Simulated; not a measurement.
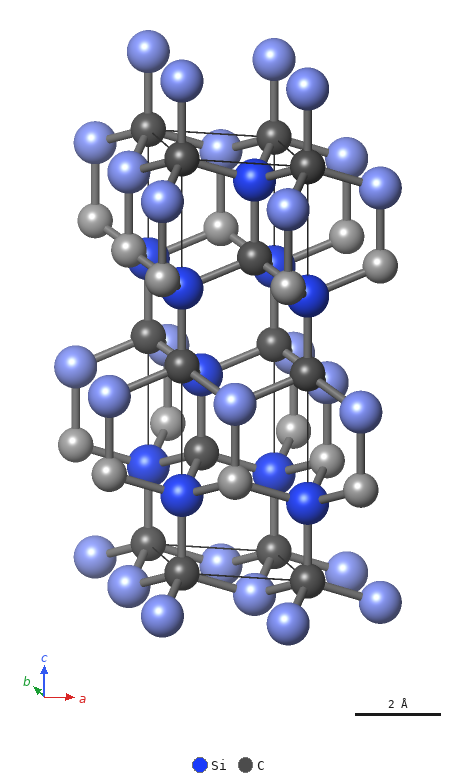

*The structure as given in the input (ball-and-stick view of the cell of the calculation, seen slightly off an axis; neighbours outside the cell are drawn fainter).*

Near neighbours in the crystal (not all of them lie inside the picture): Si has 4 C at 1.88 to 1.89 Å; C has 4 Si at 1.88 to 1.89 Å.

SiC: single-point calculation

- system: SiC (P6₃mc, 8 atoms in the cell)
- method: DFT, PBEsol, plane waves, PAW, PAW set soft_1, no spin polarisation

The structure derives from a Materials Project entry.

Input file:
```yaml
crystal:
  lattice:
    - [3.0781050765, 0.0, 0.0]
    - [-1.5390525382, 2.6657171918, 0.0]
    - [0.0, 0.0, 10.0759079337]
  atoms:
    - { symbol: Si, position: [0.6666666667, 0.3333333333, 0.9378279587] }
    - { symbol: Si, position: [0.3333333333, 0.6666666667, 0.4378279587] }
    - { symbol: Si, position: [0.0, 0.0, 0.6878975476] }
    - { symbol: Si, position: [0.0, 0.0, 0.1878975476] }
    - { symbol: C, position: [0.6666666667, 0.3333333333, 0.7498190628] }
    - { symbol: C, position: [0.3333333333, 0.6666666667, 0.2498190628] }
    - { symbol: C, position: [0.0, 0.0, 0.5004544308] }
    - { symbol: C, position: [0.0, 0.0, 0.0004544308] }
kpoints:
  mp_grid: { grid: [12, 12, 4] }
hamiltonian:
  xc: pbesol
  pseudopotentials: { kind: paw, paw: { folder: soft_1 } }
scf:
  occupations: { method: tetrahedron }
  convergence: { dr2_threshold: 1.0e-08 }
output:
  forces: true
  eigenvalues: true
  stress: true
```

Hardware: 4 threads of Arm Neoverse V1, 24 GiB of memory available, shared host.

Launch command:
```bash
dft run input.yaml --threads 4 --pin off --max-ram 8192MiB --backend cpu --events-out ev --progress --plain --runs-dir out
```

Output:
```
Warning: output.forces, output.stress, relax.cell or npt_langevin: where a Kohn–Sham band that disperses or a degenerate level is filled in part under the method tetrahedron, the forces or the stress that this run publishes need not agree with its energy (scf.occupations.method in the input reference, under Limitations); prefer a smearing scheme for the forces or the stress
Warning: [file] the record states the generating functional pbe (its physics header spells it `PBE`), which answers neither for hamiltonian.xc's functional nor for the pbesol family's — results may be inconsistent (PPs are generated against a specific XC)
Warning: [file] the record states the generating functional pbe (its physics header spells it `PBE`), which answers neither for hamiltonian.xc's functional nor for the pbesol family's — results may be inconsistent (PPs are generated against a specific XC)
Warning: output.stress: scf.convergence.dr2_threshold = 1e-8 eV is looser than the 8e-10 eV advised for a printed stress (1e-10 eV for each atom of the cell: 8). What an SCF threshold leaves in a stress goes as its square root, and in the free energy as the threshold itself, and one threshold admits the most on a small cell: of the crystals measured, under no hybrid functional and no lock of the moments, on runs that ended without the residual-converged pass, on stresses that held no estimate of that error, the worst erred by over 100 MPa in a component at 1e-7 eV an atom and by under 5 at 1e-10. Set scf.convergence.dr2_threshold to 8e-10 eV or tighter. The threshold is an SCF's pass mark: one that does not reach it within its budget of iterations ends unconverged, or closes short of it on a stop that the run arms, and scf.convergence.dr2_threshold's page says what that costs each kind of run
Engine: dft, aarch64-unknown-linux-gnu
Pseudopotentials: kind: paw
Pseudopotential: Si, paw, valence charge 4, recommended cutoff 420 eV (normal), [file]
Pseudopotential: C, paw, valence charge 4, recommended cutoff 420 eV (normal), [file]
Functional definition: PBEsol
  exchange = pbesol_x
  correlation = pbesol_c
Crystal: 8 atoms, lattice volume = 82.676 Å³
Basis set: ecut = 420 eV, 1605 PW (Γ), exchange–correlation on 48×48×144 points (8 copies of the dense FFT grid, shifted against one another)
Bands: 24, of which v1, the nominal top of the filled ones, is band 16 counted from 1 (15 counted from 0)
Symmetry: 12 space group operations
Space group: P63mc (ITA 186), of the structure as read, at distance tolerance 4.4e-5 Å
k-points: 57 of 576 (time reversal used)
Non-local potential: Si, projectors of the file, l = 0: 2, l = 1: 2, l = 2: 1
Non-local potential: C, projectors of the file, l = 0: 2, l = 1: 2, l = 2: 1
PAW form: soft (Blöchl's): semilocal exchange-correlation on the pseudo side does not see the compensation charge
PAW frozen core: Si, regenerated for the run's functional, and the local potential with it (the file was generated under x = pbe(κ = 0.804, μ = 0.2195149727645171), c = pbe(β = 0.06672455060314922))
PAW frozen core: C, regenerated for the run's functional, and the local potential with it (the file was generated under x = pbe(κ = 0.804, μ = 0.2195149727645171), c = pbe(β = 0.06672455060314922))
PAW one-centre angular grid: Si, 110 points (default); XC on 64 Gauss nodes
PAW one-centre angular grid: C, 110 points (default); XC on 64 Gauss nodes
Initial density: superposition of atomic densities (chi_scale 0.1, normalization cell, long waves kept (reshape's long-wave potential 0.00 eV rms))
Initial wavefunctions: pseudopotential atomic-orbital guess
Functional: x = pbesol(κ = 0.804, μ = 0.12345679012345678), c = pbesol(β = 0.046)
SCF iter   1: F=—  HF=-3480.579873 eV  |F-HF|=—  |Δ(HF+E_count)|=         —  Δρ=1.33e-1  dr2=1.80e1  ethr=3.10e-3  ⟨swp⟩=6.5  Hψ=7772  notcnv=0
preconditioner: auto → none  [insulator: Δε(μ)=3.876 eV  Ē_g=12.733 eV  n_scr=6 (ndim 8)  ℏωp=23.1 eV  f_vac=0.000  ε∞_Penn≈4.3]
SCF iter   2: F=—  HF=-3475.181815 eV  |F-HF|=—  |Δ(HF+E_count)|=    5.40e0  Δρ=4.77e-2  dr2=1.15e0  ethr=3.10e-3  ⟨swp⟩=4.2  Hψ=3930  notcnv=0  defer=171
SCF iter   3: F=—  HF=-3474.871625 eV  |F-HF|=—  |Δ(HF+E_count)|=   3.10e-1  Δρ=1.87e-2  dr2=1.46e-1  ethr=3.10e-3  ⟨swp⟩=2.4  Hψ=2635  notcnv=0  defer=173
SCF iter   4: F=—  HF=-3474.848492 eV  |F-HF|=—  |Δ(HF+E_count)|=   2.31e-2  Δρ=1.50e-3  dr2=1.20e-3  ethr=4.57e-4  ⟨swp⟩=2.0  Hψ=1478  notcnv=0  defer=173
SCF iter   5: F=—  HF=-3474.848866 eV  |F-HF|=—  |Δ(HF+E_count)|=   3.74e-4  Δρ=2.99e-4  dr2=1.29e-4  ethr=3.74e-6  ⟨swp⟩=2.8  Hψ=2482  notcnv=0  defer=173
SCF iter   6: F=—  HF=-3474.848838 eV  |F-HF|=—  |Δ(HF+E_count)|=   2.81e-5  Δρ=1.45e-4  dr2=8.71e-6  ethr=4.03e-7  ⟨swp⟩=3.0  Hψ=2362  notcnv=0  defer=173
SCF iter   7: F=—  HF=-3474.848809 eV  |F-HF|=—  |Δ(HF+E_count)|=   2.83e-5  Δρ=4.34e-5  dr2=2.11e-6  ethr=2.72e-8  ⟨swp⟩=3.2  Hψ=2550  notcnv=0  defer=173
SCF iter   8: F=—  HF=-3474.848809 eV  |F-HF|=—  |Δ(HF+E_count)|=   4.51e-7  Δρ=1.98e-5  dr2=1.94e-7  ethr=6.61e-9  ⟨swp⟩=2.9  Hψ=2248  notcnv=0  defer=173
SCF iter   9: F=-3474.848809 eV  HF=-3474.848809 eV  |F-HF|=9.60e-11  |Δ(HF+E_count)|=   6.22e-8  Δρ=1.88e-6  dr2=2.00e-9  ethr=3.13e-11  ⟨swp⟩=9.1  Hψ=8409  notcnv=0
SCF 1 converged in 9 iterations: F = -3474.848809 eV  dr2 = 2.00e-9
  greatest PAW one-centre occupation: 0.645 electrons in one spin orbital (limit 2), on the C atom at site 5 (counted from 0), in its partial waves of l = 0
```

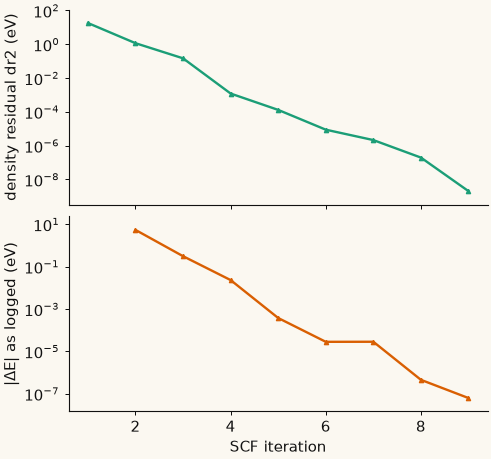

*Convergence of the self-consistent field: density residual dr2 and size of the energy change against the SCF iteration.*

The residual falls at every step.

```
SCF converged after 9 iterations
Stability not checked: this state was not tested for a lower state beside it, because cold or Methfessel-Paxton smearing, or corrected tetrahedra, fill the levels in a way that the test cannot read (fill_not_monotonic; see scf.lower_state_search)
Free energy (F): -3474.848809 eV
Harris-Foulkes:  -3474.848809 eV  (|F-HF|=9.60e-11)
Internal energy: -3474.848809 eV  (E = F + TS)
E sigma→0 (E₀):  -3474.848809 eV
Fermi energy:    9.501110 eV
--- Per-component energies (eV) ---
  E_band       = 112.545342
  E_kinetic    = 531.777097
  E_local      = -380.770939  (includes V_loc(G=0)·N_el)
  E_nonlocal   = 181.488271
  E_hartree    = 125.999121
  E_xc         = -419.247172
  E_vxc        = -434.070580  (∫ρ·V_xc dr)
  E_paw        = -2375.578514  (= ΣΔE_a)
  E_vpaw       = -37.876382  (= ΣTr[D̂ρ^β])
  E_aug_tail   = 0.000200  (compensation charges beyond the density's cutoff)
  E_ewald      = -1138.727518
  E_core_change = 0.210645  (= ΣΔE_core)
  E_smearing   = -0.000000  (= −TS)
  E_closure    = 0.000000  (closes the sum)
  Σ components = -3474.848809   (vs F -3474.848809, Δ=0.00e0)
--- Forces (eV/Å), atoms counted from 1 ---
  atom   1  Si    -0.00000000    -0.00000000     0.00342556
  atom   2  Si     0.00000000     0.00000000     0.00342556
  atom   3  Si     0.00000000     0.00000000     0.00458727
  atom   4  Si    -0.00000000    -0.00000000     0.00458727
  atom   5  C     -0.00000000     0.00000000    -0.00495981
  atom   6  C      0.00000000     0.00000000    -0.00495981
  atom   7  C     -0.00000000    -0.00000000    -0.00306314
  atom   8  C      0.00000000     0.00000000    -0.00306314
  max |Σ_I F_I| component: 2.02e-5 eV/Å
--- Stress (GPa, compression-positive) ---
       -0.009909      -0.000000       0.000000
       -0.000000      -0.009909       0.000000
       -0.000000      -0.000000       0.033219
  P = ⅓ Tr σ = 0.0045 GPa (0.045 kbar)
--- Band table (eV; the first three rows and the last of 57) ---
  k-point 0: bands = ["-6.0105", "-4.8270", "-4.7909", "-2.4028", "0.8185", "5.0949", "5.1336", "8.3066", "8.3066", "8.7704", "8.7704", "8.9131", "8.9131", "9.4480", "9.5011", "9.5011", "14.5244", "15.1013", "15.7230", "15.7410", "16.4070", "16.4070", "16.4242", "16.4242"]
  k-point 1: bands = ["-5.9338", "-5.3272", "-4.1672", "-2.7446", "1.2847", "3.6743", "6.5776", "8.3436", "8.3436", "8.6164", "8.6164", "9.0166", "9.0846", "9.0846", "9.4451", "9.4451", "14.5783", "14.9531", "15.9246", "15.9838", "16.4500", "16.4500", "16.4556", "16.4556"]
  k-point 2: bands = ["-5.7047", "-5.7047", "-3.4417", "-3.4417", "2.3506", "2.3506", "7.9470", "7.9470", "8.4511", "8.4511", "8.4511", "8.4511", "9.2930", "9.2930", "9.2930", "9.2930", "14.7319", "14.7319", "16.1823", "16.1823", "16.4937", "16.4937", "16.4937", "16.4937"]
  k-point 56: bands = ["-1.3652", "-1.3652", "-1.2880", "-1.2880", "2.0902", "2.0902", "2.4149", "2.4149", "3.7008", "3.7008", "4.4232", "4.4232", "6.7257", "6.7257", "7.0284", "7.0284", "12.6195", "12.6195", "16.1073", "16.1073", "16.1174", "16.1174", "18.1986", "18.1986"]
```

Key numbers:

- outcome: converged
- space group (tolerance 0.01 Å): P6₃mc (186)
- electrons treated: 32
- free energy: −3474.8488 eV
- Fermi energy: 9.501 eV
- gap on the k-point mesh: 2.12 eV
- pressure: 0.00 GPa
- largest force (length of the vector): 0.005 eV/Å
- wall time: 3.9 s (CPU time 15 s)
- peak memory: 0.37 GiB

Notes:

Settings chosen away from the usual ones: scf.convergence.dr2_threshold set to 1e-08; scf.occupations.width removed; scf.occupations.method set to tetrahedron (from gaussian); basis.ecutwfc removed. Warnings of the run: the PAW datasets were made with another functional; the SCF threshold is looser than advised for the printed stress.
